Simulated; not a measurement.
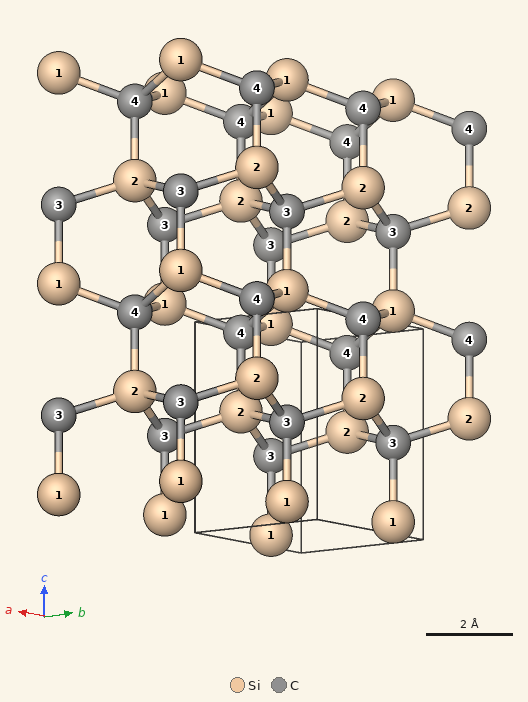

Fig. 1: The structure (ball-and-stick view of the cell of the calculation, repeated 3 × 2 × 2, seen at an oblique angle; atoms are numbered from 1 in the order of the input). Near neighbours in the crystal (not all of them lie inside the picture): Si has 4 C at 1.90 to 1.91 Å; C has 4 Si at 1.90 to 1.91 Å.

**Run report: SiC, single-point calculation**

The run: single-point calculation of SiC (4 atoms in the cell). Method and program: DFT, PBE, plane waves, PAW, no spin polarisation.

The structure derives from an entry of the Crystallography Open Database. Figures and captions count atoms from 1; the log counts them from 0 in places.

**Input**
```yaml
crystal:
  lattice:
    - [3.1022085707, 0.0, 0.0]
    - [-1.5511042853, 2.68659143, 0.0]
    - [0.0, 0.0, 5.0942962207]
  atoms:
    - { symbol: Si, position: [0.6666666667, 0.3333333333, -0.0002804877] }
    - { symbol: Si, position: [0.3333333333, 0.6666666667, 0.4997195123] }
    - { symbol: C, position: [0.6666666667, 0.3333333333, 0.3752804877] }
    - { symbol: C, position: [0.3333333333, 0.6666666667, 0.8752804877] }
basis:
  ecutwfc: 240.0
kpoints:
  mp_grid: { grid: [12, 12, 6] }
  band_path:
    path:
      - [[0.0, 0.0, 0.0], [0.5, 0.0, 0.0], [0.33333333, 0.33333333, 0.0], [0.0, 0.0, 0.0], [0.0, 0.0, 0.5], [0.5, 0.0, 0.5], [0.33333333, 0.33333333, 0.5], [0.0, 0.0, 0.5]]
      - [[0.5, 0.0, 0.5], [0.5, 0.0, 0.0]]
      - [[0.33333333, 0.33333333, 0.5], [0.33333333, 0.33333333, 0.0]]
    npoints: 14
hamiltonian:
  xc: pbe
scf:
  occupations: { method: fixed }
  n_extra_bands: 10
output:
  forces: true
  stress: true
  eigenvalues: true
  populations: true
  dos: { projected: true, de: 0.02, nscf_kmesh: { grid: [18, 18, 9] } }
  bader: true
  write_density: true
  write_potential: true
  elf: true
  volumetric_format: npy
```

Machine: 1 thread of Intel Xeon @ 2.50GHz (Skylake/Cascade Lake), 176 GiB of memory available, shared host.

Run as:
```bash
dft run input.yaml --threads 1 --pin off --max-ram 2560MiB --backend cpu --events-out ev --progress --plain --runs-dir out
```

**Output**
```
Warning: basis.ecutwfc = 240 eV is below the records' recommended 420 eV, and the density's cutoff is lower with it unless basis.ecutrho_ratio is high enough to keep the records' density cutoff: compare with a run at a higher cutoff
scf.n_extra_bands = 10 over 8 filled bands (N_el = 16.0): the run solves 18 bands
Engine: dft, x86_64-unknown-linux-gnu
Pseudopotentials: kind: paw
Pseudopotential: Si, paw, valence charge 4, recommended cutoff 420 eV (normal), Si.paw
Pseudopotential: C, paw, valence charge 4, recommended cutoff 420 eV (normal), C.paw
Functional definition: PBE
  parameter kappa = 0.804
  parameter beta = 0.06672455060314922
  exchange = pbe_x(kappa = kappa, mu = beta*pi^2/3)
  correlation = pbe_c(beta = beta)
Crystal: 4 atoms, lattice volume = 42.458 Å³
Basis set: ecut = 240 eV, 373 PW (Γ), exchange–correlation on 32×32×54 points (8 copies of the dense FFT grid, shifted against one another)
Bands: 18, of which v1, the nominal top of the filled ones, is band 8 counted from 1 (7 counted from 0)
Symmetry: 12 space group operations
Space group: P63mc (ITA 186), of the structure as read, at distance tolerance 3.5e-5 Å
k-points: 76 of 864 (time reversal used)
Non-local potential: Si, projectors of the file, l = 0: 2, l = 1: 2, l = 2: 2
Non-local potential: C, projectors of the file, l = 0: 2, l = 1: 2, l = 2: 1
PAW form: soft (Blöchl's): semilocal exchange-correlation on the pseudo side does not see the compensation charge
PAW one-centre angular grid: Si, 110 points (default); XC on 64 Gauss nodes
PAW one-centre angular grid: C, 110 points (default); XC on 64 Gauss nodes
Initial density: superposition of atomic densities (neutral atoms: chi_scale 0, normalization atom), corrected by the library's trained network
Initial wavefunctions: pseudopotential atomic-orbital guess
Functional: x = pbe(κ = 0.804, μ = 0.2195149727645171), c = pbe(β = 0.06672455060314922)
SCF iter   1: F=—  HF=-1773.004774 eV  |F-HF|=—  |Δ(HF+E_count)|=         —  Δρ=2.13e-2  dr2=9.57e-2  ethr=1.77e-3  ⟨swp⟩=4.9  Hψ=6516  notcnv=0  defer=569
preconditioner: auto → none  [insulator: Δε(μ)=2.119 eV  Ē_g=14.864 eV  n_scr=2 (ndim 8)  ℏωp=22.8 eV  f_vac=0.000  ε∞_Penn≈3.4]
SCF iter   2: F=—  HF=-1772.990305 eV  |F-HF|=—  |Δ(HF+E_count)|=   1.45e-2  Δρ=8.48e-3  dr2=9.64e-3  ethr=5.98e-4  ⟨swp⟩=2.8  Hψ=2640  notcnv=0  defer=601
SCF iter   3: F=—  HF=-1772.992323 eV  |F-HF|=—  |Δ(HF+E_count)|=   2.02e-3  Δρ=4.41e-3  dr2=1.59e-3  ethr=6.03e-5  ⟨swp⟩=2.9  Hψ=1698  notcnv=0  defer=606
SCF iter   4: F=—  HF=-1772.993686 eV  |F-HF|=—  |Δ(HF+E_count)|=   1.36e-3  Δρ=9.71e-4  dr2=7.50e-5  ethr=9.92e-6  ⟨swp⟩=3.0  Hψ=1864  notcnv=0  defer=606
SCF iter   5: F=—  HF=-1772.993777 eV  |F-HF|=—  |Δ(HF+E_count)|=   9.03e-5  Δρ=1.08e-4  dr2=9.29e-7  ethr=4.68e-7  ⟨swp⟩=2.0  Hψ=1710  notcnv=0  defer=266
SCF iter   6: F=-1772.993778 eV  HF=-1772.993778 eV  |F-HF|=4.33e-9  |Δ(HF+E_count)|=   1.27e-6  Δρ=6.70e-6  dr2=4.57e-9  ethr=6.25e-10  ⟨swp⟩=12.0  Hψ=9978  notcnv=0
SCF 1 converged in 6 iterations: F = -1772.993778 eV  dr2 = 4.57e-9
  greatest PAW one-centre occupation: 0.640 electrons in one spin orbital (limit 2), on the C atom at site 3 (counted from 0), in its partial waves of l = 0
```

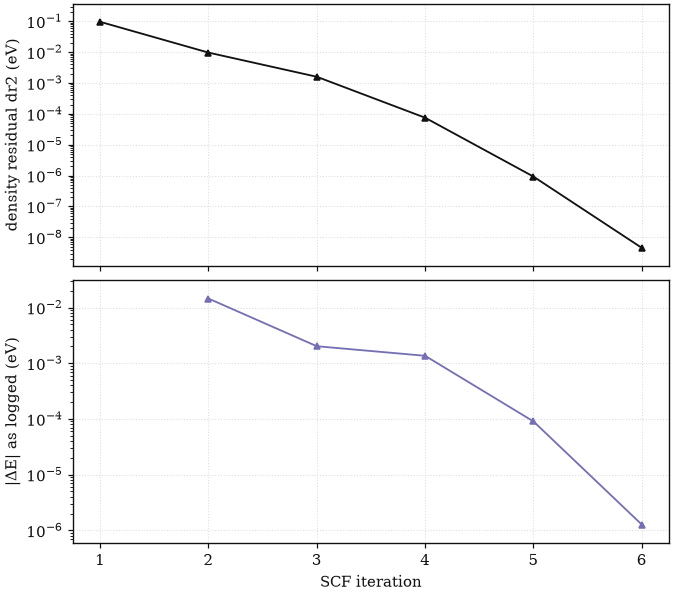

Fig. 2: Convergence of the self-consistent field: density residual dr2 and size of the energy change against the SCF iteration. The residual falls at every step.

```
NSCF: frozen V_eff on 129 k-points
NSCF: frozen V_eff on 185 k-points
SCF converged after 6 iterations
Free energy (F): -1772.993778 eV
Harris-Foulkes:  -1772.993778 eV  (|F-HF|=4.33e-9)
Internal energy: -1772.993778 eV  (E = F + TS)
E sigma→0 (E₀):  -1772.993778 eV
Fermi energy:    9.390556 eV
--- Per-component energies (eV) ---
  E_band       = 53.631835
  E_kinetic    = 269.966877
  E_local      = -208.949951  (includes V_loc(G=0)·N_el)
  E_nonlocal   = 99.026955
  E_hartree    = 64.479889
  E_xc         = -211.166292
  E_vxc        = -218.942987  (∫ρ·V_xc dr)
  E_paw        = -1222.437710  (= ΣΔE_a)
  E_vpaw       = -16.429674  (= ΣTr[D̂ρ^β])
  E_aug_tail   = 0.000525  (compensation charges beyond the density's cutoff)
  E_ewald      = -563.914071
  E_smearing   = -0.000000  (= −TS)
  E_closure    = -0.000000  (closes the sum)
  Σ components = -1772.993778   (vs F -1772.993778, Δ=0.00e0)
--- Forces (eV/Å), atoms counted from 1 ---
  atom   1  Si    -0.00000000    -0.00000000    -0.00031080
  atom   2  Si     0.00000000     0.00000000    -0.00031080
  atom   3  C     -0.00000000    -0.00000000     0.00022667
  atom   4  C      0.00000000     0.00000000     0.00022667
  max |Σ_I F_I| component: 1.68e-4 eV/Å
--- Stress (GPa, compression-positive) ---
        0.004562       0.000000       0.000000
        0.000000       0.004562       0.000000
        0.000000       0.000000       0.007980
  P = ⅓ Tr σ = 0.0057 GPa (0.057 kbar)
--- Band table (eV; the first three rows and the last of 76) ---
  k-point 0: bands = ["-6.1053", "-2.6656", "0.7434", "8.0505", "8.0505", "9.2220", "9.3906", "9.3906", "13.8585", "15.1202", "15.8830", "15.8830", "16.8633", "18.1448", "18.1448", "20.4455", "20.6569", "20.6569"]
  k-point 1: bands = ["-5.9722", "-3.1684", "1.4908", "8.1729", "8.1729", "8.4881", "9.2959", "9.2959", "13.9915", "15.6848", "15.9373", "15.9373", "16.5499", "17.8546", "17.8546", "20.2354", "21.1073", "21.1073"]
  k-point 2: bands = ["-5.5773", "-4.0907", "3.0532", "6.8591", "8.3827", "8.3827", "9.0370", "9.0370", "14.3661", "15.7117", "16.1501", "16.1501", "17.0029", "17.2099", "17.2099", "19.3782", "22.3094", "22.3094"]
  k-point 75: bands = ["-1.4747", "-1.4747", "1.6581", "1.6581", "3.8289", "3.8289", "7.6479", "7.6479", "14.2525", "14.2525", "15.3374", "15.3374", "19.5016", "19.5016", "20.8848", "20.8848", "21.7574", "21.7574"]
--- Löwdin populations: 4 sites ---
  site symbol       q [e]
     0     Si      2.9407
     1     Si      2.9407
     2      C      4.9832
     3      C      4.9832
  spilling = 0.009512 (of n_electrons = 16.000000)
--- Bader charges: 4 sites ---
  site symbol  charge [e]  shift [e]
     0     Si      2.7456     0.0119
     1     Si      2.7449     0.0119
     2      C     -2.7456     0.0119
     3      C     -2.7449     0.0119
  estimated error of the sums over rays = 6.2e-4 e
```

**File bader_charges.tsv**
```
# site	symbol	x_ang	y_ang	z_ang	partial_charge_e	electrons	volume_ang3	relative_density_drop	shared_charge_e	partial_wave_shift_e
# quadrature_error_electrons = 6.2e-4
0	Si	1.5511	0.8955	-0.0014	2.74564	11.25436	4.67	-	2.74564	0.01186
1	Si	0.0000	1.7911	2.5457	2.74489	11.25511	4.68	-	2.74489	0.01186
2	C	1.5511	0.8955	1.9118	-2.74563	8.74563	16.55	-	-2.74563	0.01186
3	C	0.0000	1.7911	4.4589	-2.74489	8.74489	16.55	-	-2.74489	0.01186
```

**Results in brief**

- outcome: converged
- space group (tolerance 0.01 Å): P6₃mc (186)
- electrons treated: 16
- free energy: −1772.9938 eV
- Fermi energy: 9.391 eV
- gap on the k-point mesh: 2.27 eV
- gap on the band path: 2.27 eV
- pressure: 0.01 GPa
- largest force (length of the vector): under 0.001 eV/Å
- wall time: 68 s
- peak memory: 0.37 GiB

These settings are looser than, or depart from, a standard set-up, so the numbers are not reference values for this system. The program warns: the cutoff is below the recommended one.
